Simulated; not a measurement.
Two systems, one method.

**A.** BaZrO3, space group Pm-3m.

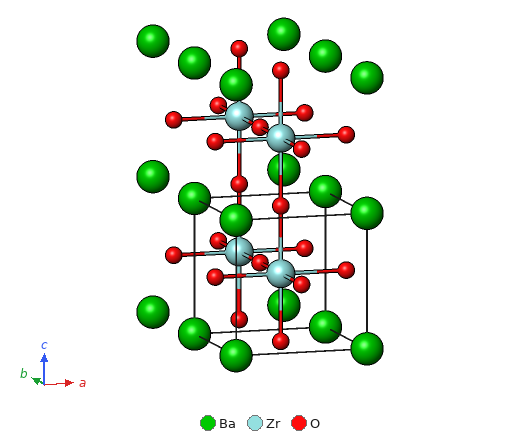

The structure (barium green, zirconium light teal, oxygen red). 1×2×2 cells are drawn. Some periodic images of atoms are drawn too.

Symmetry: Pm-3m, No. 221, cubic system. The conventional cell has a = 4.148 Å, b = 4.148 Å, c = 4.148 Å, α = 90.00°, β = 90.00°, γ = 90.00°. Nearest to Ba lie 12 O at 2.93 Å. Nearest to Zr lie 6 O at 2.07 Å. Nearest to O lie 2 Zr at 2.07 Å and 4 Ba at 2.93 Å. Farther neighbours and most contacts between anions are not listed.

```xyz
5
Lattice="4.1475 0.0000 0.0000 0.0000 4.1475 0.0000 0.0000 0.0000 4.1475" Properties=species:S:1:pos:R:3 pbc="T T T"
Ba    0.0000    0.0000    0.0000
Zr    2.0738    2.0738    2.0738
O     0.0000    2.0738    2.0738
O     2.0738    0.0000    2.0738
O     2.0738    2.0738    0.0000
```

Method: DFT LDA, scalar-relativistic, plane waves, PAW; PAW set soft_1. Run with cutoff 420 eV, 6×6×6 k-mesh, fixed occupations, search for lower states off, 2×2×2 q-mesh, PAW set soft 1.

**B.** HfS2, space group P-3m1.

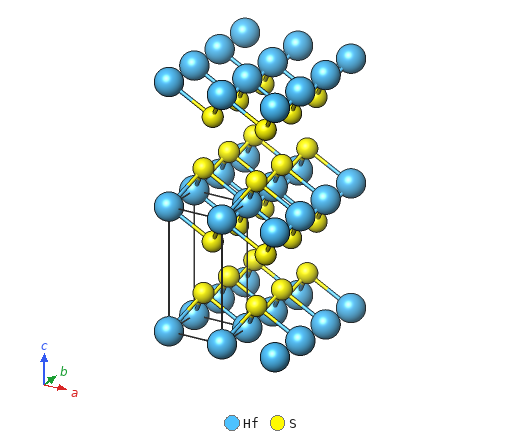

The structure (hafnium blue, sulfur yellow). Bonds to atoms that aren't drawn are left out. 2×3×2 cells are drawn.

```xyz
3
Lattice="3.5566 0.0000 0.0000 -1.7783 3.0801 0.0000 0.0000 0.0000 5.6802" Properties=species:S:1:pos:R:3 pbc="T T T"
Hf    0.0000    0.0000    0.0000
S     1.7783    1.0267    4.2344
S     0.0000    2.0534    1.4458
```

Level of theory: DFT LDA, scalar-relativistic, plane waves, PAW; PAW set soft_1. Run with cutoff 420 eV, 9×9×6 k-mesh, fixed occupations, search for lower states off, 3×3×2 q-mesh, PAW set soft 1.

Q: Which has the larger highest frequency on the path, and by how much?

Light atoms and short, stiff bonds raise frequencies, and A has the lighter lightest atom (16.0 u against 32.1 u) and the shorter bonds (2.07 Å against 2.51 Å). A: 821 cm⁻¹, against 343 cm⁻¹ for B. The difference is 478 cm⁻¹, a factor of 2.4. The masses of the lightest atoms alone would give about √(32.1/16.0) = 1.4; stiffer bonds give the rest.

For A:

LO-TO term included. The phonon branches at the labelled points (cm⁻¹):

```tsv
point	branch 1	branch 2	branch 3	branch 4	branch 12	branch 13	branch 14	branch 15
Γ	0	0	0	92	363	525	525	713
X	80	80	116	116	421	514	514	743
M	17	79	79	80	396	502	579	791
Γ	0	0	0	92	363	525	525	713
R	-82	-82	-82	98	353	568	568	821
X	80	80	116	116	421	514	514	743
jump to M	17	79	79	80	396	502	579	791
R	-82	-82	-82	98	353	568	568	821
```

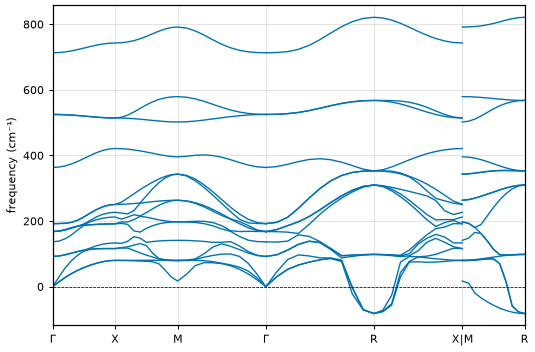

Phonon branches along the path.

For B:

LO-TO term included. Phonon branches along the path, in cm⁻¹:

```tsv
point	branch 1	branch 2	branch 3	branch 4	branch 5	branch 6	branch 7	branch 8	branch 9
Γ	0	0	0	152	263	263	298	306	333
M	52	92	152	206	251	262	288	314	338
K	58	136	136	251	259	259	303	303	323
Γ	0	0	0	152	263	263	298	306	333
A	26	26	50	159	159	261	261	327	328
L	48	93	147	206	248	262	292	307	343
H	56	137	137	251	258	258	304	304	323
A	26	26	50	159	159	261	261	327	328
jump to L	48	93	147	206	248	262	292	307	343
M	52	92	152	206	251	262	288	314	338
jump to K	58	136	136	251	259	259	303	303	323
H	56	137	137	251	258	258	304	304	323
```

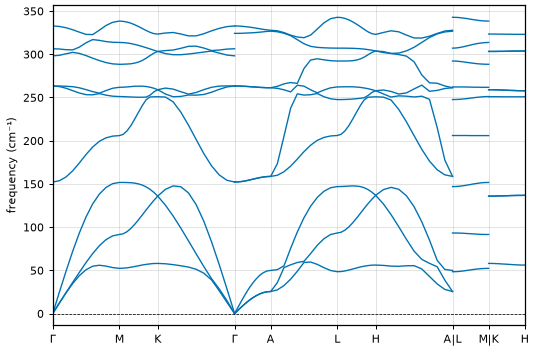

Wall times in the study that this comes from, which may hold more runs than are used here (LDA, cutoff 420 eV), all on 1 × NVIDIA GB200 (shared by up to 2 runs) with 18 threads of Arm Neoverse V2, shared host:

| run | formula | atoms | k-mesh | q-mesh | runs | wall time |
| --- | --- | --- | --- | --- | --- | --- |
| SCF | HfS2 | 3 | 6×6×4 | – | 1 | 1.2 s |
| cell relaxation | HfS2 | 3 | 9×9×6 | – | 8 | 3.2 to 10 s each |
| DFPT phonons | HfS2 | 3 | 9×9×6 | 3×3×2 | 6 | 23 to 27 s each |
| SCF | BaZrO3 | 5 | 4×4×4 | – | 1 | 0.84 s |
| cell relaxation | BaZrO3 | 5 | 6×6×6 | – | 2 | 1.5 to 5.1 s each |
| DFPT phonons | BaZrO3 | 5 | 6×6×6 | 2×2×2 | 6 | 6.9 to 7.6 s each |
| SCF | BaZrO3 | 5 | 6×6×6 | – | 5 | 0.8 to 0.85 s each |

[Logs are printed without paths, hosts, clocks, repeated set-up lines and the standing remarks that a program may print on its own settings, such as how far it seeks lower states.]

[Hosts, paths, dates, database ids (printed as entryN), source tags and the programs' standing remarks are cut or masked in the printed files.]

[A step with changed settings may run another functional than the one named; its input shows which.]
